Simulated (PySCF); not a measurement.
# CuH: electronic excitations

Aim: predict the electronic excitations of CuH (`[CuH]`).

The runs use PySCF 2.14.0, with density-fitted response routines of our own; the level of theory stands in each step. All values are computed, except where a source is named. Atoms are numbered from 0 throughout.

**What was measured.**

Huber, Herzberg, Constants of Diatomic Molecules, NIST Chemistry WebBook reports, for the gas: excitation to A 1Sigma+ 2.9055 eV; excitation to B 3Pi0+ 3.2758 eV.

The runs below are set against these values where they give the same quantity.

## (1) The starting structure

2 atoms, charge 0, multiplicity 1; geometry from: GFN2-xTB.

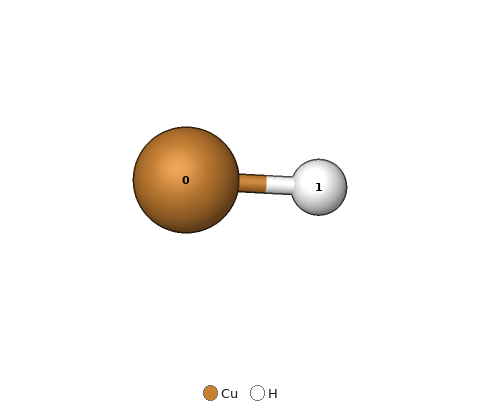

As it starts; copper orange, hydrogen white, atoms numbered.

## (2) Ultraviolet spectrum: wB97X-D/def2-SVPD

Job settings and geometry (Å):

```
{"job": {"kind": "uv", "xc": "wB97X-D", "basis": "def2-SVPD", "nstates": 8, "ntriplets": 3}, "charge": 0, "multiplicity": 1}
Cu     0.713873    -0.002920    -0.002807
H     -0.711116     0.004188    -0.011341
```

Level: TDDFT wB97X-D/def2-SVPD, vertical, gas phase, core orbitals frozen in the response.

What it wrote:

```text
coarse grid: 9912 points
cycle   1  E = -1640.7840585511  dE = -3.629e-01  |g| = 8.905e-01  |ddm| = 1.070e+00
cycle   2  E = -1640.6727969389  dE =  1.113e-01  |g| = 1.187e+00  |ddm| = 1.144e+00
cycle   3  E = -1640.8868850236  dE = -2.141e-01  |g| = 5.654e-02  |ddm| = 6.985e-01
cycle   4  E = -1640.8874304025  dE = -5.454e-04  |g| = 1.396e-02  |ddm| = 4.409e-02
cycle   5  E = -1640.8875056606  dE = -7.526e-05  |g| = 3.427e-03  |ddm| = 2.464e-02
cycle   6  E = -1640.8875244512  dE = -1.879e-05  |g| = 8.459e-04  |ddm| = 1.780e-02
cycle   7  E = -1640.8875255655  dE = -1.114e-06  |g| = 5.974e-04  |ddm| = 3.356e-03
final grid: 18416 points
cycle   8  E = -1640.8875396357  dE = -2.387e-07  |g| = 2.668e-04  |ddm| = 1.681e-03
cycle   9  E = -1640.8875396969  dE = -6.123e-08  |g| = 1.334e-04  |ddm| = 7.111e-04
cycle  10  E = -1640.8875397166  dE = -1.969e-08  |g| = 1.834e-04  |ddm| = 3.321e-04
cycle  11  E = -1640.8875397311  dE = -1.450e-08  |g| = 6.164e-05  |ddm| = 2.739e-04
cycle  12  E = -1640.8875397387  dE = -7.577e-09  |g| = 1.601e-05  |ddm| = 3.791e-04
cycle  13  E = -1640.8875397389  dE = -2.008e-10  |g| = 3.376e-06  |ddm| = 7.569e-05
converged SCF energy = -1640.8875397389

Static polarisability (au): isotropic 32.480, principal 31.391 31.393 34.657

Singlet excitations
state   eV       nm        f      main configurations
  1   3.0431    407.4   0.04968   H->L 0.90
  2   3.3691    368.0   0.00000   H-1->L 0.94
  3   3.3691    368.0   0.00000   H-2->L 0.94
  4   3.5732    347.0   0.00134   H-3->L 0.82, H-4->L 0.11
  5   3.5732    347.0   0.00133   H-4->L 0.82, H-3->L 0.11
  6   5.1704    239.8   0.19034   H->L+1 0.82
  7   5.1706    239.8   0.19032   H->L+2 0.82
  8   5.6319    220.1   0.00000   H-2->L+1 0.47, H-1->L+2 0.47

Triplet excitations (Tamm-Dancoff, eV): 2.5140 3.1573 3.1574
```

Run time: 1.5 s. Hardware: 1 thread, shared host.

The orbitals next to the gap, with their largest atomic shares:

```csv
orbital,eV,atoms
HOMO−3,-9.77,Cu0 99 %
HOMO−2,-9.49,Cu0 100 %
HOMO−1,-9.49,Cu0 100 %
HOMO,-8.27,"Cu0 75 %, H1 25 %"
LUMO,-0.14,"Cu0 89 %, H1 11 %"
LUMO+1,1.42,"Cu0 93 %, H1 7 %"
LUMO+2,1.42,"Cu0 93 %, H1 7 %"
```

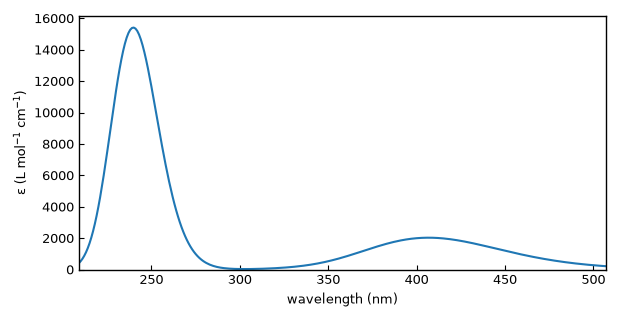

Absorption spectrum: each of the 8 states is a Gaussian band of 0.4 eV half-width at 1/e. Beyond the last state computed it falls off for lack of states.

Further results of this job:

```csv
property,computed
dipole moment (D),3.16
polarisability (Å³),4.81
HOMO–LUMO gap (eV),8.12
−ε(HOMO) (eV),8.27
```

Measured excitation energies, for comparison:

```csv
state,eV,kind
A 1Sigma+,2.91,"Te (adiabatic, minimum to minimum, no zero-point energy)"
B 3Pi0+,3.28,"Te (adiabatic, minimum to minimum, no zero-point energy)"
```

Sources: gas; Huber, Herzberg, Constants of Diatomic Molecules, NIST Chemistry WebBook.

## (3) What came out

| quantity | value |
| --- | --- |
| lowest singlet (wB97X-D/def2-SVPD) | 3.04 eV (407 nm), f = 0.050 |
| brightest single state of those computed | state 6, 5.17 eV, f = 0.190 |
| lowest triplet | 2.51 eV |

The lowest computed singlet (3.04 eV, vertical) stands against 2.91 eV for the lowest singlet in the measured list, an adiabatic value that should lie below a vertical one; the two are paired by order alone, not by symmetry. The lowest computed triplet lies far from the lowest measured one, so they are probably different states; the list needn't hold dark states, and doubly excited ones can't be computed here. The lowest singlet, at 3.04 eV, is HOMO→LUMO 0.90 and is weak; of the 8 states computed, the strongest absorption comes from states 6 to 7 together at 5.17 eV. State 1 absorbs in the visible (407 nm). The lowest triplet lies 0.53 eV below the lowest singlet (triplets in Tamm-Dancoff, singlets in full TDDFT).
